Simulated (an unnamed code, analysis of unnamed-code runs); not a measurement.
# V_Al in AlN (F-43m), charge −1

One charge state (−1) of a vacancy in AlN (F-43m), run in a cell of 54 host atoms with 1 Al taken out.

Calculated with the unnamed code; plane-wave PAW DFT, PBE; relaxation and single points of a defect supercell at fixed charge in a uniform background.

## (1) The structure

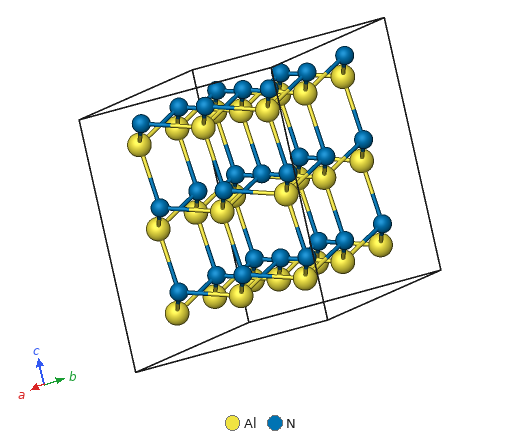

The cell as given, slightly off an axis (aluminium yellow, nitrogen blue).

The cell holds 53 atoms: 26 Al and 27 N. Its edges and angles: a = 9.339 Å, b = 9.339 Å, c = 9.339 Å, α = 60.0°, β = 60.0°, γ = 60.0°. It derives from AlN (space group F-43m). Nearest the centre at fractional (0.333, 0.667, 0.667): N30 at 1.91 Å, N18 at 1.91 Å, N35 at 1.91 Å, N34 at 1.91 Å, Al29 at 3.11 Å, Al25 at 3.11 Å, Al17 at 3.11 Å, Al21 at 3.11 Å. The cell carries charge −1.

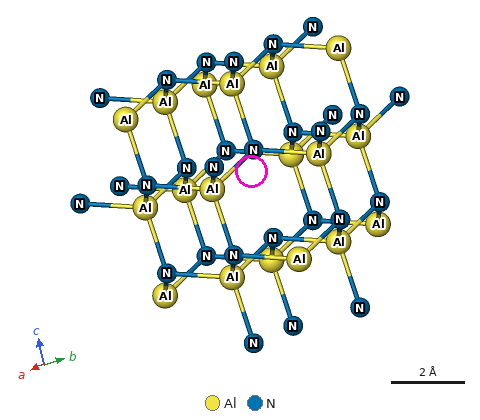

The atoms within 5 Å of the centre. A ring marks the centre wherever it is empty.

Coordinates:

```xyz
53
Lattice="0.0000 6.6037 6.6037 6.6037 0.0000 6.6037 6.6037 6.6037 0.0000" Properties=species:S:1:pos:R:3 pbc="T T T"
Al    0.0000    0.0000    0.0000
N     1.1006    1.1006    1.1006
Al    2.2012    2.2012    0.0000
N     3.3019    3.3019    1.1006
Al    4.4025    4.4025    0.0000
N     5.5031    5.5031    1.1006
Al    2.2012    0.0000    2.2012
N     3.3019    1.1006    3.3019
Al    4.4025    2.2012    2.2012
N     5.5031    3.3019    3.3019
Al    6.6037    4.4025    2.2012
N     7.7044    5.5031    3.3019
Al    4.4025    0.0000    4.4025
N     5.5031    1.1006    5.5031
Al    6.6037    2.2012    4.4025
N     7.7044    3.3019    5.5031
Al    8.8050    4.4025    4.4025
N     9.9056    5.5031    5.5031
Al    0.0000    2.2012    2.2012
N     1.1006    3.3019    3.3019
Al    2.2012    4.4025    2.2012
N     3.3019    5.5031    3.3019
Al    4.4025    6.6037    2.2012
N     5.5031    7.7044    3.3019
Al    2.2012    2.2012    4.4025
N     3.3019    3.3019    5.5031
Al    4.4025    4.4025    4.4025
N     5.5031    5.5031    5.5031
Al    6.6037    6.6037    4.4025
N     7.7044    7.7044    5.5031
Al    4.4025    2.2012    6.6037
N     5.5031    3.3019    7.7044
Al    6.6037    4.4025    6.6037
N     7.7044    5.5031    7.7044
N     9.9056    7.7044    7.7044
Al    0.0000    4.4025    4.4025
N     1.1006    5.5031    5.5031
Al    2.2012    6.6037    4.4025
N     3.3019    7.7044    5.5031
Al    4.4025    8.8050    4.4025
N     5.5031    9.9056    5.5031
Al    2.2012    4.4025    6.6037
N     3.3019    5.5031    7.7044
Al    4.4025    6.6037    6.6037
N     5.5031    7.7044    7.7044
Al    6.6037    8.8050    6.6037
N     7.7044    9.9056    7.7044
Al    4.4025    4.4025    8.8050
N     5.5031    5.5031    9.9056
Al    6.6037    6.6037    8.8050
N     7.7044    7.7044    9.9056
Al    8.8050    8.8050    8.8050
N     9.9056    9.9056    9.9056
```

The host's dielectric constants go in as inputs: 4.64 for the electrons alone, 8.51 with the ions, computed on the host (DFPT, PBEsol, on the r2SCAN cell), and a cell off the functional's own equilibrium shifts the ionic part.

The cell's shortest repeat is 9.3 Å.

Spin is on, and the cell's moment is fixed at 2 μB.

## (2) Relaxation, PBE

Random displacements of about 0.05 Å break the site symmetry at the start, so that the relaxation can reach a distorted minimum if there is one. Forces are taken at the zone centre alone. The cell holds 1 electron more than the neutral one, with a uniform background that keeps it neutral on the whole. The moment is locked at 2 μB to get this spin state; other moments, where tried, are runs of their own.

qm1_M2.relax_smeared/input.yaml reads:

```yaml
crystal:
  lattice:
    - [0.0, 6.60374937, 6.60374937]
    - [6.60374937, 0.0, 6.60374937]
    - [6.60374937, 6.60374937, 0.0]
  atoms:
    - { symbol: Al, position: [0.0, 0.0, 0.0] }
    - { symbol: "N", position: [0.08333333, 0.08333333, 0.08333333] }
    - { symbol: Al, position: [0.0, 0.0, 0.33333333] }
    - { symbol: "N", position: [0.08333333, 0.08333333, 0.41666667] }
    - { symbol: Al, position: [0.0, 0.0, 0.66666667] }
    - { symbol: "N", position: [0.08333333, 0.08333333, 0.75] }
    - { symbol: Al, position: [0.0, 0.33333333, 0.0] }
    - { symbol: "N", position: [0.08333333, 0.41666667, 0.08333333] }
    - { symbol: Al, position: [0.0, 0.33333333, 0.33333333] }
    - { symbol: "N", position: [0.08333333, 0.41666667, 0.41666667] }
    - { symbol: Al, position: [0.0, 0.33333333, 0.66666667] }
    - { symbol: "N", position: [0.08333333, 0.41666667, 0.75] }
    - { symbol: Al, position: [0.0, 0.66666667, 0.0] }
    - { symbol: "N", position: [0.08333333, 0.75, 0.08333333] }
    - { symbol: Al, position: [0.0, 0.66666667, 0.33333333] }
    - { symbol: "N", position: [0.08333333, 0.75, 0.41666667] }
    - { symbol: Al, position: [0.0, 0.66666667, 0.66666667] }
    - { symbol: "N", position: [0.08333333, 0.75, 0.75] }
    - { symbol: Al, position: [0.33333333, 0.0, 0.0] }
    - { symbol: "N", position: [0.41666667, 0.08333333, 0.08333333] }
    - { symbol: Al, position: [0.33333333, 0.0, 0.33333333] }
    - { symbol: "N", position: [0.41666667, 0.08333333, 0.41666667] }
    - { symbol: Al, position: [0.33333333, 0.0, 0.66666667] }
    - { symbol: "N", position: [0.41666667, 0.08333333, 0.75] }
    - { symbol: Al, position: [0.33333333, 0.33333333, 0.0] }
    - { symbol: "N", position: [0.41666667, 0.41666667, 0.08333333] }
    - { symbol: Al, position: [0.33333333, 0.33333333, 0.33333333] }
    - { symbol: "N", position: [0.41666667, 0.41666667, 0.41666667] }
    - { symbol: Al, position: [0.33333333, 0.33333333, 0.66666667] }
    - { symbol: "N", position: [0.41666667, 0.41666667, 0.75] }
    - { symbol: Al, position: [0.33333333, 0.66666667, 0.0] }
    - { symbol: "N", position: [0.41666667, 0.75, 0.08333333] }
    - { symbol: Al, position: [0.33333333, 0.66666667, 0.33333333] }
    - { symbol: "N", position: [0.41666667, 0.75, 0.41666667] }
    - { symbol: "N", position: [0.41666667, 0.75, 0.75] }
    - { symbol: Al, position: [0.66666667, 0.0, 0.0] }
    - { symbol: "N", position: [0.75, 0.08333333, 0.08333333] }
    - { symbol: Al, position: [0.66666667, 0.0, 0.33333333] }
    - { symbol: "N", position: [0.75, 0.08333333, 0.41666667] }
    - { symbol: Al, position: [0.66666667, 0.0, 0.66666667] }
    - { symbol: "N", position: [0.75, 0.08333333, 0.75] }
    - { symbol: Al, position: [0.66666667, 0.33333333, 0.0] }
    - { symbol: "N", position: [0.75, 0.41666667, 0.08333333] }
    - { symbol: Al, position: [0.66666667, 0.33333333, 0.33333333] }
    - { symbol: "N", position: [0.75, 0.41666667, 0.41666667] }
    - { symbol: Al, position: [0.66666667, 0.33333333, 0.66666667] }
    - { symbol: "N", position: [0.75, 0.41666667, 0.75] }
    - { symbol: Al, position: [0.66666667, 0.66666667, 0.0] }
    - { symbol: "N", position: [0.75, 0.75, 0.08333333] }
    - { symbol: Al, position: [0.66666667, 0.66666667, 0.33333333] }
    - { symbol: "N", position: [0.75, 0.75, 0.41666667] }
    - { symbol: Al, position: [0.66666667, 0.66666667, 0.66666667] }
    - { symbol: "N", position: [0.75, 0.75, 0.75] }
  host:
    repeats: [3, 3, 3]
    atoms:
      - { symbol: Al, position: [0.0, 0.0, 0.0] }
      - { symbol: "N", position: [0.25, 0.25, 0.25] }
total_charge: -1
basis:
  ecutwfc: 420
  xc_grid: 2
hamiltonian:
  xc: pbe
  pseudopotentials: { kind: paw, paw: { folder: soft_1 } }
kpoints:
  mp_grid: { grid: [1, 1, 1] }
magnetization:
  spin_polarized: true
  initial_magnetization: 2
  spin_locking: { lock_magnetization: hard }
scf:
  occupations: { method: fermi_dirac, width: 0.01 }
  max_iter: 80
output:
  forces: true
  charged_corrections:
    epsilon: 4.64
    static_epsilon: 8.51
    defect_position: [0.333333, 0.666667, 0.666667]
relax:
  f_tol: 0.01
  max_steps: 80
  random_displacement: { amplitude: 0.05, seed: 6627 }
checkpoint:
  write: "../qm1_M2.relax_smeared.run"
  compress: false
  write_wavefunctions: true
  write_every: 100000
```

Run with:

```
$ dft run input.yaml --threads 4 --pin off --max-ram 7536MiB --backend cpu --events-out ev --progress --plain --runs-dir out
```

Numbers of over 12 decimals in the logs are rounded to 6 here.

Log:

```text
[... repeated set-up lines and file paths are left out, and long positions are rounded to six places ...]
Engine: dft, aarch64-unknown-linux-gnu
Pseudopotentials: kind: paw
Pseudopotential: Al, paw, valence charge 3, recommended cutoff 420 eV (normal), soft_1/Al.paw
Pseudopotential: N, paw, valence charge 5, recommended cutoff 420 eV (normal), soft_1/N.paw
Functional definition: PBE
  parameter kappa = 0.804
  parameter beta = 0.066725
  exchange = pbe_x(kappa = kappa, mu = beta*pi^2/3)
  correlation = pbe_c(beta = beta)
Crystal: 53 atoms, lattice volume = 575.972 Å³
Basis set: ecut = 420 eV, 11191 PW (Γ), exchange–correlation on 128×128×128 points (8 copies of the dense FFT grid, shifted against one another)
Bands: 161, of which v1, the nominal top of the filled ones, is band 107 counted from 1 (106 counted from 0)
Symmetry: 1 space group operations
k-points: 1
Non-local potential: Al, projectors of the file, l = 0: 2, l = 1: 2, l = 2: 1
Non-local potential: N, projectors of the file, l = 0: 2, l = 1: 2, l = 2: 1
PAW form: soft (Blöchl's): semilocal exchange-correlation on the pseudo side does not see the compensation charge
PAW one-centre angular grid: Al, 110 points (default); XC on 64 Gauss nodes
PAW one-centre angular grid: N, 110 points (default); XC on 64 Gauss nodes
Initial density: superposition of atomic densities (chi_scale 0.1, normalization cell, long waves kept (reshape's long-wave potential 0.14 eV rms))
Starting moments: Σ|m| = 2 μB on 53 of 53 sites
Initial wavefunctions: pseudopotential atomic-orbital guess
Functional: x = pbe(κ = 0.804, μ = 0.219515), c = pbe(β = 0.066725)
SCF iter   1: F=—  HF=-24427.910393 eV  |F-HF|=—  |Δ(HF+E_count)|=         —  Δρ=6.74e-2 (↑6.61e-2 ↓6.74e-2)  dr2=1.22e2  dr2_m=8.94e-1  M=2.000 μB ∫|m|=2.034 μB  β_m=0.30  ethr=3.10e-3  ⟨swp⟩=6.0  Hψ=1422  notcnv=0  defer=49
preconditioner: auto → Resta (q_TF=auto, 2.313 Å⁻¹)  ε∞=3.7  [insulator: Δε(μ)=0.075 eV  Ē_g=13.707 eV  σ=0.010 eV  W_gap=0.95  n_scr=112 (ndim 8)  ℏωp=22.6 eV  f_vac=0.000  D(μ)=4.57/eV (n_scr^D=14)  ε∞_Penn≈3.7]
spin=Collinear: Resta preconditioning applied to the charge; magnetization (m = ρ↑ − ρ↓) channel mixes plain (no charge-response kernel on spin).
SCF iter   2: F=—  HF=-24400.757746 eV  |F-HF|=—  |Δ(HF+E_count)|=    2.72e1  Δρ=3.65e-2 (↑3.29e-2 ↓3.65e-2)  dr2=3.18e1  dr2_m=5.73e-1  M=2.000 μB ∫|m|=2.043 μB  β_m=0.42  ethr=3.10e-3  ⟨swp⟩=3.0  Hψ=616  notcnv=0  defer=92
SCF iter   3: F=—  HF=-24394.651517 eV  |F-HF|=—  |Δ(HF+E_count)|=    6.11e0  Δρ=2.87e-2 (↑1.71e-2 ↓2.87e-2)  dr2=1.18e1  dr2_m=4.60e-1  M=2.000 μB ∫|m|=2.131 μB  β_m=0.39  ethr=3.10e-3  ⟨swp⟩=3.0  Hψ=476  notcnv=0  defer=92
SCF iter   4: F=—  HF=-24392.962505 eV  |F-HF|=—  |Δ(HF+E_count)|=    1.69e0  Δρ=1.71e-2 (↑1.10e-2 ↓1.71e-2)  dr2=2.94e0  dr2_m=2.49e-1  M=2.000 μB ∫|m|=2.130 μB  β_m=0.70  ethr=3.10e-3  ⟨swp⟩=2.0  Hψ=552  notcnv=0  defer=92
SCF iter   5: F=—  HF=-24393.411465 eV  |F-HF|=—  |Δ(HF+E_count)|=   4.49e-1  Δρ=2.34e-2 (↑4.31e-3 ↓2.34e-2)  dr2=6.49e0  dr2_m=5.64e-1  M=2.000 μB ∫|m|=2.269 μB  β_m=0.54  ethr=1.37e-3  ⟨swp⟩=2.0  Hψ=552  notcnv=0  defer=92
SCF iter   6: F=—  HF=-24393.155800 eV  |F-HF|=—  |Δ(HF+E_count)|=   2.56e-1  Δρ=1.85e-2 (↑2.62e-3 ↓1.85e-2)  dr2=3.52e0  dr2_m=3.80e-1  M=2.000 μB ∫|m|=2.245 μB  β_m=0.43  ethr=1.37e-3  ⟨swp⟩=2.5  Hψ=482  notcnv=0  defer=92
SCF iter   7: F=—  HF=-24392.880693 eV  |F-HF|=—  |Δ(HF+E_count)|=   2.75e-1  Δρ=1.29e-2 (↑9.73e-4 ↓1.29e-2)  dr2=1.55e0  dr2_m=2.10e-1  M=2.000 μB ∫|m|=2.220 μB  β_m=0.68  ethr=1.37e-3  ⟨swp⟩=2.0  Hψ=305  notcnv=0  defer=92
SCF iter   8: F=—  HF=-24392.858905 eV  |F-HF|=—  |Δ(HF+E_count)|=   2.18e-2  Δρ=9.00e-3 (↑5.08e-4 ↓9.00e-3)  dr2=7.72e-1  dr2_m=1.06e-1  M=2.000 μB ∫|m|=2.212 μB  β_m=0.59  ethr=7.22e-4  ⟨swp⟩=2.0  Hψ=311  notcnv=0  defer=92
SCF iter   9: F=—  HF=-24392.858130 eV  |F-HF|=—  |Δ(HF+E_count)|=   7.75e-4  Δρ=7.57e-3 (↑4.27e-4 ↓7.57e-3)  dr2=5.59e-1  dr2_m=7.21e-2  M=2.000 μB ∫|m|=2.210 μB  β_m=0.37  ethr=3.61e-4  ⟨swp⟩=1.5  Hψ=231  notcnv=0  defer=92
SCF iter  10: F=—  HF=-24392.848199 eV  |F-HF|=—  |Δ(HF+E_count)|=   9.93e-3  Δρ=6.33e-3 (↑2.78e-4 ↓6.33e-3)  dr2=3.75e-1  dr2_m=5.21e-2  M=2.000 μB ∫|m|=2.203 μB  β_m=0.68  ethr=2.61e-4  ⟨swp⟩=1.0  Hψ=230  notcnv=0  defer=92
SCF iter  11: F=—  HF=-24392.850751 eV  |F-HF|=—  |Δ(HF+E_count)|=   2.55e-3  Δρ=8.03e-3 (↑2.58e-4 ↓8.03e-3)  dr2=5.98e-1  dr2_m=8.41e-2  M=2.000 μB ∫|m|=2.207 μB  β_m=0.56  ethr=1.75e-4  ⟨swp⟩=1.5  Hψ=231  notcnv=0  defer=92
SCF iter  12: F=—  HF=-24392.842289 eV  |F-HF|=—  |Δ(HF+E_count)|=   8.46e-3  Δρ=2.43e-3 (↑7.10e-5 ↓2.43e-3)  dr2=5.58e-2  dr2_m=7.66e-3  M=2.000 μB ∫|m|=2.193 μB  β_m=0.49  ethr=1.75e-4  ⟨swp⟩=1.0  Hψ=301  notcnv=0  defer=92
SCF iter  13: F=—  HF=-24392.841659 eV  |F-HF|=—  |Δ(HF+E_count)|=   6.30e-4  Δρ=5.82e-4 (↑4.54e-5 ↓5.82e-4)  dr2=3.24e-3  dr2_m=4.29e-4  M=2.000 μB ∫|m|=2.192 μB  β_m=0.58  ethr=2.61e-5  ⟨swp⟩=1.0  Hψ=230  notcnv=0  defer=92
SCF iter  14: F=—  HF=-24392.841617 eV  |F-HF|=—  |Δ(HF+E_count)|=   4.16e-5  Δρ=1.76e-4 (↑2.10e-5 ↓1.76e-4)  dr2=2.64e-4  dr2_m=4.39e-5  M=2.000 μB ∫|m|=2.193 μB  β_m=0.61  ethr=1.52e-6  ⟨swp⟩=1.0  Hψ=230  notcnv=0  defer=92
[...]
relax step   2: F+E_penalty+E_count = -24394.74035037 eV  Δ(F+E_penalty+E_count) = -1.898e0 eV  max|allowed force component| = 1.406e0 eV/Å  Δτ_max = 0.1800 Å  (15 SCF iters, dr2 threshold 1.00e-4 eV, accepted)
relax step   3: F+E_penalty+E_count = -24395.36706273 eV  Δ(F+E_penalty+E_count) = -6.267e-1 eV  max|allowed force component| = 2.461e-1 eV/Å  Δτ_max = 0.1112 Å  (16 SCF iters, dr2 threshold 1.00e-4 eV, accepted)
relax step   4: F+E_penalty+E_count = -24395.38241844 eV  Δ(F+E_penalty+E_count) = -1.536e-2 eV  max|allowed force component| = 1.535e-1 eV/Å  Δτ_max = 0.0357 Å  (17 SCF iters, dr2 threshold 3.79e-6 eV, accepted)
relax step   5: F+E_penalty+E_count = -24395.38839110 eV  Δ(F+E_penalty+E_count) = -5.973e-3 eV  max|allowed force component| = 4.978e-2 eV/Å  Δτ_max = 0.0089 Å  (15 SCF iters, dr2 threshold 1.47e-6 eV, accepted)
relax step   6: F+E_penalty+E_count = -24395.38916351 eV  Δ(F+E_penalty+E_count) = -7.724e-4 eV  max|allowed force component| = 2.548e-2 eV/Å  Δτ_max = 0.0034 Å  (17 SCF iters, dr2 threshold 2.61e-7 eV, accepted)
[...]
relax step   7: F+E_penalty+E_count = -24395.38962969 eV  Δ(F+E_penalty+E_count) = -4.662e-4 eV  max|allowed force component| = 7.326e-3 eV/Å  Δτ_max = 0.0050 Å  (15 SCF iters, accepted)
NSCF: frozen V_eff on 1 k-points
the band table was solved once a step of the walk had ended and its energy, with any forces and stress, was formed, with the checks that follow a solve (1756 applications of the Hamiltonian). They found nothing against the state; [...]
SCF converged after 15 iterations
Stability checked in part: among states of this total moment the steps that led to this state did not find it unstable. No probe was made; neither looks for a lower state of another moment (fixed_total_moment; see scf.lower_state_search)
Magnetization: 2.0000 μB (108.0000 up, 106.0000 down)
Absolute magnetization: 2.1688 μB (∫|ρ↑−ρ↓|, with the PAW one-centre terms)
Spin contamination: 0.0092 ħ² per cell (⟨S²⟩ above its minimum at these occupations)
Per-site moments (μB) at R_I (Å): [(2.9019930940882892e-5, 0.786088), (-0.000311829, 0.787945), (2.884608476511009e-5, 0.786059), [... 50 left out ...]
Free energy (F): -24395.389630 eV
Harris-Foulkes:  -24395.389630 eV  (|F-HF|=3.39e-8)
Internal energy: -24395.370536 eV  (E = F + TS)
E sigma→0 (E₀):  -24395.380083 eV
Entropy (-TS):   -0.019094 eV (-0.360 meV/atom)
Fermi energy:    7.925361 (↑ 8.789045, ↓ 7.925361) eV
--- Per-component energies (eV) ---
  E_band       = 320.616132
  E_kinetic    = 4209.795099
  E_local      = -5932.125867  (includes V_loc(G=0)·N_el)
  E_nonlocal   = 1191.256071
  E_hartree    = 2177.970819
  E_xc         = -2635.459561
  E_vxc        = -2857.381176  (∫ρ·V_xc dr)
  E_paw        = -15672.962311  (= ΣΔE_a)
  E_vpaw       = -646.892747  (= ΣTr[D̂ρ^β])
  E_aug_tail   = 0.023201  (compensation charges beyond the density's cutoff)
  E_ewald      = -7733.867986
  E_smearing   = -0.019094  (= −TS)
  E_closure    = 0.000000  (closes the sum)
  E_deformation_potential = -16.381191  (in the stress; not in F)
  Σ components = -24395.389630   (vs F -24395.389630, Δ=0.00e0)
--- Forces (eV/Å), atoms counted from 1 ---
  atom   1  Al    -0.00049400    -0.00066150     0.00039237
  atom   2  N      0.00082372     0.00063164    -0.00091201
  [... 10 atoms left out ...]
  atom  13  Al    -0.00017077     0.00375721    -0.00202796
  [... 4 atoms left out ...]
  atom  18  N      0.00040845     0.00026520     0.00312098
  [... 4 atoms left out ...]
  atom  23  Al     0.00086675    -0.00031359     0.00376514
  [... 1 atom left out ...]
  atom  25  Al     0.00380305     0.00381558    -0.00267117
  [... 4 atoms left out ...]
  atom  30  N      0.00189489    -0.00105974     0.00215191
  atom  31  Al     0.00244324     0.00386740     0.00207438
  [... 2 atoms left out ...]
  atom  34  N      0.00027021    -0.00004752    -0.00236266
  atom  35  N     -0.00344228    -0.00420719    -0.00392696
  [... 10 atoms left out ...]
  atom  46  Al    -0.00394728     0.00414724     0.00288656
  [... 5 atoms left out ...]
  atom  52  Al    -0.00002453     0.00281683     0.00206744
  [... 1 atom left out ...]
  max |Σ_I F_I| component: 5.49e-5 eV/Å
--- Charged-cell corrections in eV (Makov–Payne, q = -1.000 e, ε = 8.510) ---
  F (periodic)     = -24395.389630  (uncorrected; the corrections below are reported, never added to it)
  E_corr1          = +0.293696  (monopole, q²α_M/2εL)
  F Makov-Payne    = -24395.095934  (F + E_corr1; no measured alignment; for a localised charge, not one spread in a band: unchecked)
  no potential alignment in this run, which stands beside a crystal: run the host's input off dft write-host-input, and read the two finished runs by dft place-levels (neither reads a slab, a wire or a sheet, whose cell leaves a vacuum)
--- Band table (eV) ---
  k-point 0 ↑: bands = ["-8.4120", "-7.1452", "-7.1105", "-7.1103", [... 153 left out ...] "16.8825", "16.8829", "16.8830", "17.8666"]
  k-point 0 ↓: bands = ["-8.3758", "-7.1193", "-7.0897", "-7.0897", [... 153 left out ...] "16.9064", "16.9068", "16.9069", "17.8654"]
--- Relaxed structure (7 steps of the walk, 7 accepted, 0 SCFs on fresh bases) ---
  F+E_penalty+E_count = -24395.38962969 eV   max|allowed force component| = 7.326e-3 eV/Å
  atoms:
    - { symbol: Al, position: [0.000852, -0.000238, -0.001372] }
    - { symbol: N, position: [0.083533, 0.083680, 0.082530] }
    [... 10 atoms left out ...]
    - { symbol: Al, position: [0.001394, 0.666716, -0.001410] }
    [... 4 atoms left out ...]
    - { symbol: N, position: [0.053806, 0.760241, 0.759128] }
    [... 4 atoms left out ...]
    - { symbol: Al, position: [0.333362, -0.000217, 0.665565] }
    [... 1 atom left out ...]
    - { symbol: Al, position: [0.333378, 0.334740, -0.001434] }
    [... 4 atoms left out ...]
    - { symbol: N, position: [0.426910, 0.387141, 0.759132] }
    - { symbol: Al, position: [0.333350, 0.666691, -0.001359] }
    [... 2 atoms left out ...]
    - { symbol: N, position: [0.426931, 0.760252, 0.386028] }
    - { symbol: N, position: [0.426998, 0.760319, 0.759182] }
    [... 10 atoms left out ...]
    - { symbol: Al, position: [0.666342, 0.334760, 0.665586] }
    [... 5 atoms left out ...]
    - { symbol: Al, position: [0.666456, 0.666693, 0.665546] }
    [... 1 atom left out ...]
```

The job ended after 43 s (4 threads of Arm Neoverse V2, shared host; peak memory 0.86 GiB).

[end of part 1 of 2]

[Logs are printed without paths, hosts, clocks, repeated set-up lines and the standing remarks that a program may print on its own settings, such as how far it seeks lower states.]

[Hosts, paths, dates, database ids (printed as entryN), source tags and the programs' standing remarks are cut or masked in the printed files.]

[A defect's name tells the site on which it was built; relaxed atoms can leave that site.]

[For some hosts the program warned that the k-mesh of the response run may be too coarse for force constants and the static dielectric constant; such warnings are not shown here.]
